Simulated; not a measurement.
## Ba_K in KF (Fm-3m), charge 0

How does the lattice of KF (Fm-3m) respond to Ba_K at charge 0, and which states lie at the filling edge? The model is a cell of 54 host atoms with 1 K taken out and 1 Ba put in.

Method: plane-wave PAW DFT, PBEsol and HSE06; relaxation and single points of a defect supercell.

### 1. Starting point

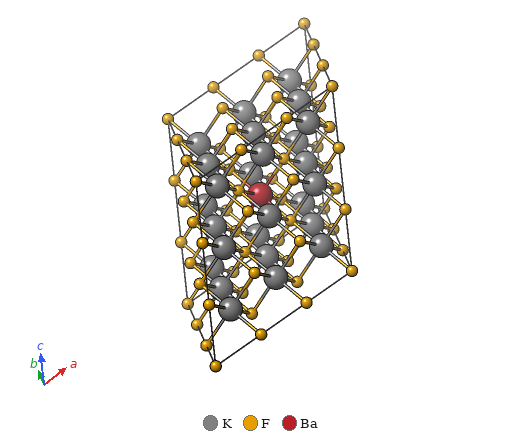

Start, viewed slightly off an axis; potassium grey, fluorine orange, barium red. Bonds to atoms that aren't drawn are left out. Some periodic images of atoms are drawn too.

The cell holds 54 atoms: 26 K, 27 F and 1 Ba. Cell: a = 11.262 Å, b = 11.262 Å, c = 11.262 Å, α = 60.0°, β = 60.0°, γ = 60.0°. It derives from KF (space group Fm-3m). Nearest the centre at fractional (0.667, 0.667, 0.333): Ba51 at 0.00 Å, F28 at 2.65 Å, F34 at 2.65 Å, F32 at 2.65 Å, F44 at 2.65 Å, F46 at 2.65 Å, F50 at 2.65 Å, K13 at 3.75 Å.

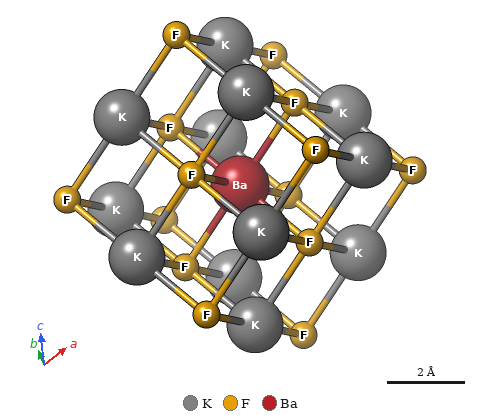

The atoms within 5 Å of the centre.

Structure file:

```xyz
54
Lattice="0.0000 7.9632 7.9632 7.9632 0.0000 7.9632 7.9632 7.9632 0.0000" Properties=species:S:1:pos:R:3 pbc="T T T"
K     0.0000    0.0000    0.0000
F     2.6544    2.6544    2.6544
K     2.6544    2.6544    0.0000
F     5.3088    5.3088    2.6544
K     5.3088    5.3088    0.0000
F     7.9632    7.9632    2.6544
K     2.6544    0.0000    2.6544
F     5.3088    2.6544    5.3088
K     5.3088    2.6544    2.6544
F     7.9632    5.3088    5.3088
K     7.9632    5.3088    2.6544
F    10.6177    7.9632    5.3088
K     5.3088    0.0000    5.3088
F     7.9632    2.6544    7.9632
K     7.9632    2.6544    5.3088
F    10.6177    5.3088    7.9632
K    10.6177    5.3088    5.3088
F    13.2721    7.9632    7.9632
K     0.0000    2.6544    2.6544
F     2.6544    5.3088    5.3088
K     2.6544    5.3088    2.6544
F     5.3088    7.9632    5.3088
K     5.3088    7.9632    2.6544
F     7.9632   10.6177    5.3088
K     2.6544    2.6544    5.3088
F     5.3088    5.3088    7.9632
K     5.3088    5.3088    5.3088
F     7.9632    7.9632    7.9632
K     7.9632    7.9632    5.3088
F    10.6177   10.6177    7.9632
K     5.3088    2.6544    7.9632
F     7.9632    5.3088   10.6177
K     7.9632    5.3088    7.9632
F    10.6177    7.9632   10.6177
K    10.6177    7.9632    7.9632
F    13.2721   10.6177   10.6177
K     0.0000    5.3088    5.3088
F     2.6544    7.9632    7.9632
K     2.6544    7.9632    5.3088
F     5.3088   10.6177    7.9632
K     5.3088   10.6177    5.3088
F     7.9632   13.2721    7.9632
K     2.6544    5.3088    7.9632
F     5.3088    7.9632   10.6177
K     5.3088    7.9632    7.9632
F     7.9632   10.6177   10.6177
K     7.9632   10.6177    7.9632
F    10.6177   13.2721   10.6177
K     5.3088    5.3088   10.6177
F     7.9632    7.9632   13.2721
Ba    7.9632    7.9632   10.6177
F    10.6177   10.6177   13.2721
K    10.6177   10.6177   10.6177
F    13.2721   13.2721   13.2721
```

Known beforehand: the electronic dielectric constant, 2.02, and the static one, 6.21, from a response run on this crystal (DFPT, PBEsol) at that run's own cell.

The cell's shortest repeat is 11.3 Å.

Spin is on, and the cell's moment is fixed at 1 μB.

### 2. Relaxing the atoms, PBEsol

Each atom starts 0.05 Å or so off its site in a random direction: a symmetric start keeps its symmetry, and would miss off-centre moves and Jahn–Teller distortions. Forces are taken at one point at (¼, ¼, ¼). The electron count is odd, so at least one spin is unpaired; this run locks the moment at 1 μB.

The input, q0_M1.relax/input.yaml:

```yaml
crystal:
  lattice:
    - [0.0, 2.6544134, 2.6544134]
    - [2.6544134, 0.0, 2.6544134]
    - [2.6544134, 2.6544134, 0.0]
  atoms:
    - { symbol: K, position: [0.0, 0.0, 0.0] }
    - { symbol: F, position: [0.5, 0.5, 0.5] }
  supercell: [3, 3, 3]
  defects: [{ substitution: { at: 50, symbol: Ba } }]
basis:
  ecutwfc: 420
  xc_grid: 2
hamiltonian:
  xc: pbesol
  pseudopotentials: { kind: paw, paw: { folder: soft_1 }, xc_functional: pbe }
kpoints:
  mp_grid: { grid: [1, 1, 1], shift: [0.25, 0.25, 0.25] }
magnetization:
  spin_polarized: true
  initial_magnetization: 1
  spin_locking: { lock_magnetization: hard }
scf:
  occupations: { method: fixed }
  max_iter: 80
output:
  forces: true
  charged_corrections:
    epsilon: 2.02
    static_epsilon: 6.21
    defect_position: [0.666667, 0.666667, 0.333333]
relax:
  f_tol: 0.02
  max_steps: 60
  random_displacement: { amplitude: 0.05, seed: 6284 }
checkpoint:
  write: "../q0_M1.relax.run"
  compress: false
  write_wavefunctions: true
  write_every: 100000
```

Run with:

```sh
> dft run input.yaml --threads 4 --pin off --max-ram 14131MiB --backend cpu --events-out ev --progress --plain --runs-dir out
```

Numbers of over 12 decimals in the logs are rounded to 6 here.

Log:

```text
[... repeated set-up lines and file paths are left out, and long positions are rounded to six places ...]
Engine: dft, aarch64-unknown-linux-gnu
Pseudopotentials: kind: paw
Pseudopotential: K, paw, valence charge 9, recommended cutoff 420 eV (normal), soft_1/K.paw
Pseudopotential: F, paw, valence charge 7, recommended cutoff 420 eV (normal), soft_1/F.paw
Pseudopotential: Ba, paw, valence charge 10, recommended cutoff 420 eV (normal), soft_1/Ba.paw
Functional definition: PBEsol
  exchange = pbesol_x
  correlation = pbesol_c
Crystal: 54 atoms, lattice volume = 1009.949 Å³
Basis set: ecut = 420 eV, 19795 PW (Γ), exchange–correlation on 160×160×160 points (8 copies of the dense FFT grid, shifted against one another)
Bands: 271, of which v1, the nominal top of the filled ones, is band 217 counted from 1 (216 counted from 0)
Symmetry: 1 space group operations
k-points: 1
Non-local potential: K, projectors of the file, l = 0: 3, l = 1: 2, l = 2: 2
Non-local potential: F, projectors of the file, l = 0: 2, l = 1: 2, l = 2: 1
Non-local potential: Ba, projectors of the file, l = 0: 3, l = 1: 2, l = 2: 2, l = 3: 2
PAW form: soft (Blöchl's): semilocal exchange-correlation on the pseudo side does not see the compensation charge
PAW frozen core: K, regenerated for the run's functional, and the local potential with it (the file was generated under x = pbe(κ = 0.804, μ = 0.219515), c = pbe(β = 0.066725))
PAW frozen core: F, regenerated for the run's functional, and the local potential with it (the file was generated under x = pbe(κ = 0.804, μ = 0.219515), c = pbe(β = 0.066725))
PAW frozen core: Ba, regenerated for the run's functional, and the local potential with it (the file was generated under x = pbe(κ = 0.804, μ = 0.219515), c = pbe(β = 0.066725))
PAW one-centre angular grid: K, 110 points (default); XC on 64 Gauss nodes
PAW one-centre angular grid: F, 110 points (default); XC on 64 Gauss nodes
PAW one-centre angular grid: Ba, 194 points (default); XC on 64 Gauss nodes
Initial density: superposition of atomic densities (chi_scale 0.1, normalization cell, long waves kept (reshape's long-wave potential 0.09 eV rms))
Starting moments: Σ|m| = 1 μB on 54 of 54 sites
Initial wavefunctions: pseudopotential atomic-orbital guess
Functional: x = pbesol(κ = 0.804, μ = 0.123457), c = pbesol(β = 0.046)
SCF iter   1: F=—  HF=-67054.960852 eV  |F-HF|=—  |Δ(HF+E_count)|=         —  Δρ=1.09e-1 (↑1.09e-1 ↓1.08e-1)  dr2=4.12e2  dr2_m=7.01e-3  M=1.000 μB ∫|m|=1.001 μB  β_m=0.30  ethr=3.10e-3  ⟨swp⟩=6.0  Hψ=1748  notcnv=0  defer=102
preconditioner: auto → Resta (q_TF=auto, 2.369 Å⁻¹)  ε∞=3.3  [insulator: Δε(μ)=0.184 eV  Ē_g=14.974 eV  n_scr=258 (ndim 8)  ℏωp=22.7 eV  f_vac=0.000  ε∞_Penn≈3.3]
spin=Collinear: Resta preconditioning applied to the charge; magnetization (m = ρ↑ − ρ↓) channel mixes plain (no charge-response kernel on spin).
SCF iter   2: F=—  HF=-66967.914388 eV  |F-HF|=—  |Δ(HF+E_count)|=    8.70e1  Δρ=1.95e-2 (↑1.91e-2 ↓1.95e-2)  dr2=2.18e1  dr2_m=6.23e-3  M=1.000 μB ∫|m|=1.003 μB  β_m=0.32  ethr=3.10e-3  ⟨swp⟩=5.0  Hψ=1467  notcnv=0  defer=102
SCF iter   3: F=—  HF=-66963.205126 eV  |F-HF|=—  |Δ(HF+E_count)|=    4.71e0  Δρ=1.25e-2 (↑1.19e-2 ↓1.25e-2)  dr2=7.90e0  dr2_m=3.43e-3  M=1.000 μB ∫|m|=1.007 μB  β_m=0.61  ethr=3.10e-3  ⟨swp⟩=3.0  Hψ=950  notcnv=0  defer=102
SCF iter   4: F=—  HF=-66961.382073 eV  |F-HF|=—  |Δ(HF+E_count)|=    1.82e0  Δρ=4.03e-3 (↑3.88e-3 ↓4.03e-3)  dr2=4.25e-1  dr2_m=2.26e-4  M=1.000 μB ∫|m|=1.029 μB  β_m=0.74  ethr=1.82e-3  ⟨swp⟩=3.0  Hψ=956  notcnv=0  defer=102
SCF iter   5: F=—  HF=-66961.520765 eV  |F-HF|=—  |Δ(HF+E_count)|=   1.39e-1  Δρ=2.39e-3 (↑2.39e-3 ↓2.39e-3)  dr2=1.50e-1  dr2_m=4.60e-5  M=1.000 μB ∫|m|=1.042 μB  β_m=0.64  ethr=9.81e-5  ⟨swp⟩=3.0  Hψ=901  notcnv=0  defer=104
SCF iter   6: F=—  HF=-66961.514485 eV  |F-HF|=—  |Δ(HF+E_count)|=   6.28e-3  Δρ=4.33e-4 (↑4.33e-4 ↓4.28e-4)  dr2=7.83e-3  dr2_m=1.59e-5  M=1.000 μB ∫|m|=1.045 μB  β_m=0.80  ethr=3.45e-5  ⟨swp⟩=2.5  Hψ=895  notcnv=0  defer=104
SCF iter   7: F=—  HF=-66961.530633 eV  |F-HF|=—  |Δ(HF+E_count)|=   1.61e-2  Δρ=1.18e-4 (↑1.18e-4 ↓1.11e-4)  dr2=7.80e-4  dr2_m=1.45e-6  M=1.000 μB ∫|m|=1.047 μB  β_m=0.90  ethr=1.81e-6  ⟨swp⟩=3.0  Hψ=868  notcnv=0  defer=105
SCF iter   8: F=—  HF=-66961.531687 eV  |F-HF|=—  |Δ(HF+E_count)|=   1.05e-3  Δρ=5.77e-5 (↑5.77e-5 ↓5.51e-5)  dr2=1.04e-4  dr2_m=3.11e-7  M=1.000 μB ∫|m|=1.047 μB  β_m=0.90  ethr=1.80e-7  ⟨swp⟩=2.5  Hψ=811  notcnv=0  defer=105
SCF iter   9: F=—  HF=-66961.531724 eV  |F-HF|=—  |Δ(HF+E_count)|=   3.73e-5  Δρ=4.65e-5 (↑4.65e-5 ↓4.47e-5)  dr2=5.40e-5  dr2_m=9.18e-8  M=1.000 μB ∫|m|=1.047 μB  β_m=0.76  ethr=2.41e-8  ⟨swp⟩=2.0  Hψ=816  notcnv=0  defer=105
SCF iter  10: F=-66961.531719 eV  HF=-66961.531719 eV  |F-HF|=6.50e-7  |Δ(HF+E_count)|=   5.37e-6  Δρ=6.09e-6 (↑6.09e-6 ↓3.98e-6)  dr2=2.01e-6  dr2_m=2.40e-8  M=1.000 μB ∫|m|=1.047 μB  ethr=2.31e-9  ⟨swp⟩=2.0  Hψ=1691  notcnv=0
SCF 1 converged in 10 iterations: F = -66961.531719 eV  dr2 = 2.01e-6
  greatest PAW one-centre occupation: 0.987 electrons in one spin orbital (limit 2), on the K atom at site 34 (counted from 0), in its partial waves of l = 0
relax step   1: F+E_penalty+E_count = -66961.53171931 eV  Δ(F+E_penalty+E_count) = +0.000e0 eV  max|allowed force component| = 6.861e-1 eV/Å  Δτ_max = 0.0000 Å  (10 SCF iters, dr2 threshold 1.00e-5 eV, accepted)
[... the SCF cycles and remarks between the steps are left out from here to the last step ...]
relax step   2: F+E_penalty+E_count = -66961.87955200 eV  Δ(F+E_penalty+E_count) = -3.478e-1 eV  max|allowed force component| = 6.794e-1 eV/Å  Δτ_max = 0.1978 Å  (8 SCF iters, dr2 threshold 2.94e-5 eV, accepted)
relax step   3: F+E_penalty+E_count = -66962.17257656 eV  Δ(F+E_penalty+E_count) = -2.930e-1 eV  max|allowed force component| = 1.210e-2 eV/Å  Δτ_max = 0.0863 Å  (6 SCF iters, dr2 threshold 2.88e-5 eV, accepted)
iter 1 solved again at ethr=3.46e-9 eV; its pass at ethr=3.10e-3 eV (dr2=1.50e-5 eV) is discarded
SCF iter   1: F=—  HF=-66962.172566 eV  |F-HF|=—  |Δ(HF+E_count)|=         —  Δρ=2.46e-5 (↑2.41e-5 ↓2.46e-5)  dr2=1.50e-5  dr2_m=3.27e-8  M=1.000 μB ∫|m|=1.034 μB  β_m=0.30  ethr=3.46e-9  ⟨swp⟩=1.0  Hψ=1394  notcnv=0  defer=104
SCF iter   2: F=—  HF=-66962.172571 eV  |F-HF|=—  |Δ(HF+E_count)|=   4.59e-6  Δρ=1.76e-5 (↑1.74e-5 ↓1.76e-5)  dr2=8.58e-6  dr2_m=1.94e-8  M=1.000 μB ∫|m|=1.034 μB  β_m=0.65  ethr=3.46e-9  ⟨swp⟩=1.5  Hψ=443  notcnv=0  defer=104
SCF iter   3: F=—  HF=-66962.172580 eV  |F-HF|=—  |Δ(HF+E_count)|=   9.33e-6  Δρ=5.80e-6 (↑5.71e-6 ↓5.80e-6)  dr2=1.29e-6  dr2_m=1.09e-9  M=1.000 μB ∫|m|=1.034 μB  β_m=0.63  ethr=1.98e-9  ⟨swp⟩=2.5  Hψ=757  notcnv=0  defer=104
SCF iter   4: F=—  HF=-66962.172581 eV  |F-HF|=—  |Δ(HF+E_count)|=   7.86e-7  Δρ=1.86e-6 (↑1.86e-6 ↓1.79e-6)  dr2=1.58e-7  dr2_m=1.78e-10  M=1.000 μB ∫|m|=1.034 μB  β_m=0.81  ethr=2.97e-10  ⟨swp⟩=2.0  Hψ=821  notcnv=0  defer=104
SCF iter   5: F=-66962.172581 eV  HF=-66962.172581 eV  |F-HF|=2.36e-9  |Δ(HF+E_count)|=   1.03e-7  Δρ=5.78e-7 (↑5.78e-7 ↓5.09e-7)  dr2=1.12e-8  dr2_m=2.04e-11  M=1.000 μB ∫|m|=1.034 μB  ethr=2.31e-11  ⟨swp⟩=3.5  Hψ=1309  notcnv=0
SCF 4 converged in 5 iterations: F = -66962.172581 eV  dr2 = 1.12e-8
relax step   4: F+E_penalty+E_count = -66962.17258081 eV  Δ(F+E_penalty+E_count) = -4.256e-6 eV  max|allowed force component| = 1.203e-2 eV/Å  Δτ_max = 0.0000 Å  (5 SCF iters, accepted)
NSCF: frozen V_eff on 1 k-points
the band table was solved once a step of the walk had ended and its energy, with any forces and stress, was formed, with the checks that follow a solve (2330 applications of the Hamiltonian). They found nothing against the state; [...]
SCF converged after 5 iterations
Magnetization: 1.0000 μB (217.0000 up, 216.0000 down)
Absolute magnetization: 1.0392 μB (∫|ρ↑−ρ↓|, with the PAW one-centre terms)
Spin contamination: 0.0003 ħ² per cell (⟨S²⟩ above its minimum at these occupations)
Per-site moments (μB) at R_I (Å): [(0.00364256, 1.089773), (0.0019992, 1.074724), (0.00370943, 1.094727), [... 51 left out ...]
Free energy (F): -66962.172581 eV
Harris-Foulkes:  -66962.172581 eV  (|F-HF|=2.36e-9)
Internal energy: -66962.172581 eV  (E = F + TS)
E sigma→0 (E₀):  -66962.172581 eV
Fermi energy:    7.911883 (↑ 7.911883, ↓ 1.703109) eV
--- Per-component energies (eV) ---
  E_band       = -3225.197673
  E_kinetic    = 12142.794183
  E_local      = -29524.855677  (includes V_loc(G=0)·N_el)
  E_nonlocal   = 2806.860456
  E_hartree    = 10601.960668
  E_xc         = -5754.458096
  E_vxc        = -7082.604794  (∫ρ·V_xc dr)
  E_paw        = -30264.623453  (= ΣΔE_a)
  E_vpaw       = -2771.336026  (= ΣTr[D̂ρ^β])
  E_aug_tail   = 0.018694  (compensation charges beyond the density's cutoff)
  E_ewald      = -26973.971763
  E_core_change = 4.102407  (= ΣΔE_core)
  E_smearing   = -0.000000  (= −TS)
  E_closure    = -0.000000  (closes the sum)
  Σ components = -66962.172581   (vs F -66962.172581, Δ=0.00e0)
--- Forces (eV/Å), atoms counted from 1 ---
  atom   1  K      0.00163686    -0.00607724     0.00248283
  atom   2  F      0.00451683    -0.00864141    -0.00176620
  [... 25 atoms left out ...]
  atom  28  F     -0.00279891    -0.00639896     0.00398194
  [... 3 atoms left out ...]
  atom  32  F     -0.01021951     0.00256752    -0.00465934
  atom  33  K     -0.00198692    -0.00095465     0.00391370
  atom  34  F      0.00356907     0.00570507     0.00280139
  [... 9 atoms left out ...]
  atom  44  F     -0.00632499    -0.01143529    -0.00046315
  atom  45  K     -0.00283567     0.00830053    -0.00040807
  atom  46  F      0.00835866    -0.00706191     0.00213692
  atom  47  K      0.00215287     0.00297225     0.00094682
  [... 2 atoms left out ...]
  atom  50  F     -0.00102328     0.00352973    -0.00492721
  atom  51  Ba     0.00804512     0.00875722    -0.00612392
  [... 3 atoms left out ...]
  max |Σ_I F_I| component: 7.60e-6 eV/Å
--- Band table (eV) ---
  k-point 0 ↑: bands = ["-24.1732", "-24.1389", "-24.1293", "-24.1278", [... 263 left out ...] "12.0511", "12.1398", "12.1937", "12.3695"]
  k-point 0 ↓: bands = ["-24.1672", "-24.1330", "-24.1235", "-24.1220", [... 263 left out ...] "12.1309", "12.2197", "12.2541", "12.4169"]
--- Relaxed structure (4 steps of the walk, 4 accepted, 0 SCFs on fresh bases) ---
  F+E_penalty+E_count = -66962.17258081 eV   max|allowed force component| = 1.203e-2 eV/Å
  atoms:
    - { symbol: K, position: [0.001084, 0.000817, -0.000646] }
    - { symbol: F, position: [0.167117, 0.166360, 0.165889] }
    [... 25 atoms left out ...]
    - { symbol: F, position: [0.506110, 0.505943, 0.494081] }
    [... 3 atoms left out ...]
    - { symbol: F, position: [0.505811, 0.827769, 0.172850] }
    - { symbol: K, position: [0.326540, 0.666920, 0.333443] }
    - { symbol: F, position: [0.506114, 0.827199, 0.493890] }
    [... 9 atoms left out ...]
    - { symbol: F, position: [0.827359, 0.505708, 0.173333] }
    - { symbol: K, position: [0.666458, 0.326851, 0.333351] }
    - { symbol: F, position: [0.827577, 0.505947, 0.493784] }
    - { symbol: K, position: [0.666697, 0.326685, 0.673195] }
    [... 2 atoms left out ...]
    - { symbol: F, position: [0.827272, 0.827527, 0.172951] }
    - { symbol: Ba, position: [0.666646, 0.666787, 0.333150] }
    [... 3 atoms left out ...]
```

The job ended after 1.7 min (4 threads of Arm Neoverse V1, shared host; peak memory 3.1 GiB).

Relaxation path:

```csv
step,energy less that of the first step (eV),largest force component (eV/Å)
1,0.0000,0.6861
2,-0.3478,0.6794
3,-0.6409,0.0121
4,-0.6409,0.0120
```

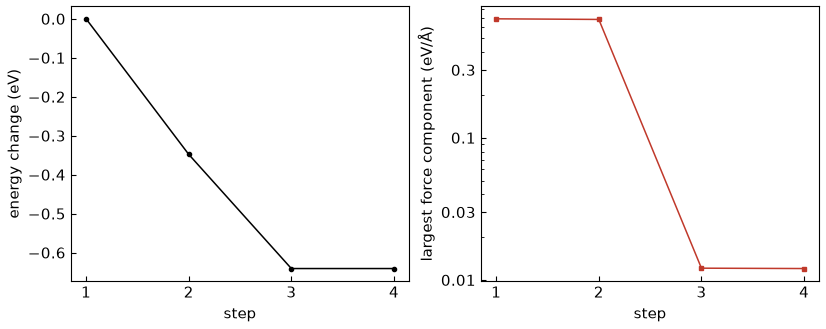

Energy and largest force along the relaxation.

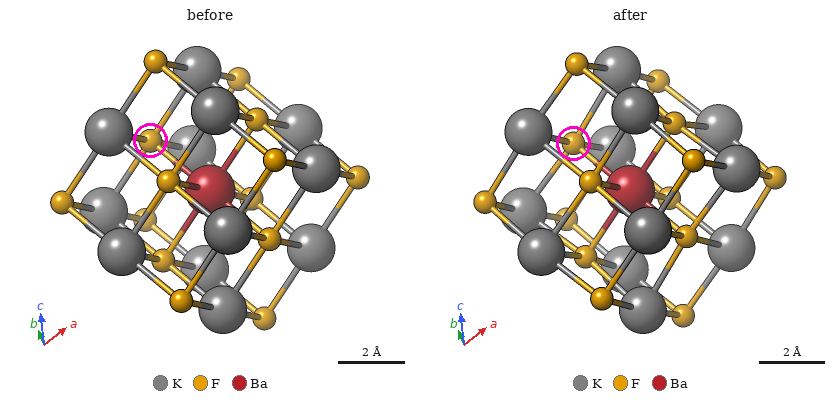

Before and after: the atoms that start within 5 Å of the centre. F34, which moves most, is ringed if it is among them.

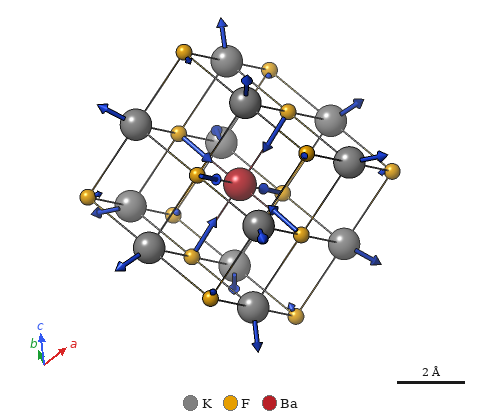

Displacements in the relaxation from the typed sites near the centre, exaggerated; the longest in the cell stands for 0.10 Å.

The atoms that moved most (Å, from the sites as typed, ahead of the random displacement):

| atom | dx | dy | dz | length |
| --- | --- | --- | --- | --- |
| F34 | -0.099 | -0.001 | -0.001 | 0.099 |
| F44 | 0.097 | 0.004 | -0.003 | 0.098 |
| F46 | -0.003 | -0.097 | 0.001 | 0.097 |
| F28 | -0.001 | 0.000 | 0.095 | 0.095 |
| F50 | 0.003 | 0.000 | -0.095 | 0.095 |
| F32 | 0.004 | 0.094 | 0.001 | 0.094 |
| K21 | 0.054 | -0.054 | 0.002 | 0.076 |
| K33 | 0.002 | -0.055 | -0.053 | 0.076 |

The largest force component ends at 0.0120 eV/Å, within the tolerance of 0.02 eV/Å. The energy fell by 0.64 eV, counted from the randomly displaced start.

Neighbours of Ba51 at the end:

| atom | distance (Å) |
| --- | --- |
| F44 | 2.555 |
| F32 | 2.557 |
| F34 | 2.557 |
| F50 | 2.559 |
| F28 | 2.559 |
| F46 | 2.561 |
| K37 | 3.825 |
| K13 | 3.825 |
| K49 | 3.826 |
| K39 | 3.826 |
| K33 | 3.828 |
| K15 | 3.828 |
| K45 | 3.828 |
| K9 | 3.828 |
| K21 | 3.829 |
| K53 | 3.829 |

(Continued in part 2 of 2.)

[Logs are printed without paths, hosts, clocks, repeated set-up lines and the standing remarks that a program may print on its own settings, such as how far it seeks lower states.]

[Hosts, paths, dates, database ids (printed as entryN), source tags and the programs' standing remarks are cut or masked in the printed files.]

[A defect's name tells the site on which it was built; relaxed atoms can leave that site.]

[For some hosts the program warned that the k-mesh of the response run may be too coarse for force constants and the static dielectric constant; such warnings are not shown here.]
